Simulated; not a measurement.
The system is SiC (Moissanite, P6_3mc), space group P6_3mc.

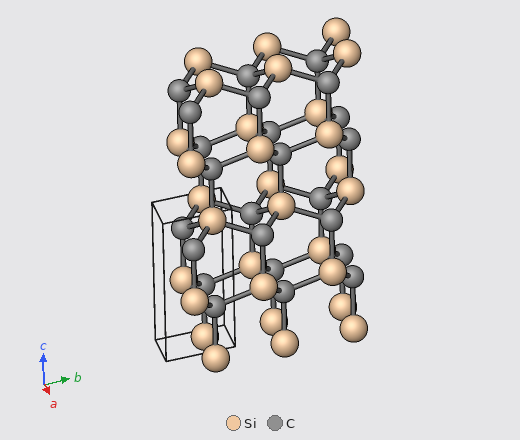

The structure (silicon light orange, carbon grey). 2×3×2 cells are drawn. Some periodic images of atoms are drawn too.

The structure is hexagonal, space group P6_3mc (No. 186). The conventional cell has a = 3.092 Å, b = 3.092 Å, c = 5.074 Å, α = 90.00°, β = 90.00°, γ = 120.00°. Nearest to Si lie 4 C at 1.89 to 1.91 Å. Nearest to C lie 4 Si at 1.89 to 1.91 Å. Farther neighbours are not listed.

```
Si C
1.0
     3.09193    0.00000    0.00000
    -1.54596    2.67769    0.00000
     0.00000    0.00000    5.07423
Si C
2 2
Cartesian
  0.0000 1.7851 0.0232
  1.5460 0.8926 2.5603
  0.0000 1.7851 1.9304
  1.5460 0.8926 4.4675
```

Computed with an electronic-structure code: DFT PBE, scalar-relativistic, plane waves, PAW. Run with cutoff 420 eV, 9×9×6 k-mesh, fixed occupations.

Question: Predict the Born charge (rows field, columns displacement).

Neutrality makes the Born charges add up to zero. The most electronegative element, C, alone carries negative charge. Symmetry leaves 2 kinds of site among the 4 atoms, and equivalent atoms share their principal values. Mean Born charge (rows field, columns displacement): Si1 2.73, C3 -2.73 e.

Born charge (rows field, columns displacement) (e), principal values of the symmetric part by kind of site:

| atom | atoms with these values | low | middle | high | mean |
| --- | --- | --- | --- | --- | --- |
| Si1 | 2 | 2.66 | 2.66 | 2.86 | 2.73 |
| C3 | 2 | -2.86 | -2.66 | -2.66 | -2.73 |

In full for Si1:

```
2.66 0.00 0.00
0.00 2.66 0.00
0.00 0.00 2.86
```

Measured cost: 31 s on 4 threads of AMD EPYC 7R43 (Zen 3), shared host (DFPT phonons, PBE, SiC, 4 atoms, k-mesh 9×9×6, cutoff 420 eV).

[Logs are printed without paths, hosts, clocks, repeated set-up lines and the standing remarks that a program may print on its own settings, such as how far it seeks lower states.]

[Hosts, paths, dates, database ids (printed as entryN), source tags and the programs' standing remarks are cut or masked in the printed files.]
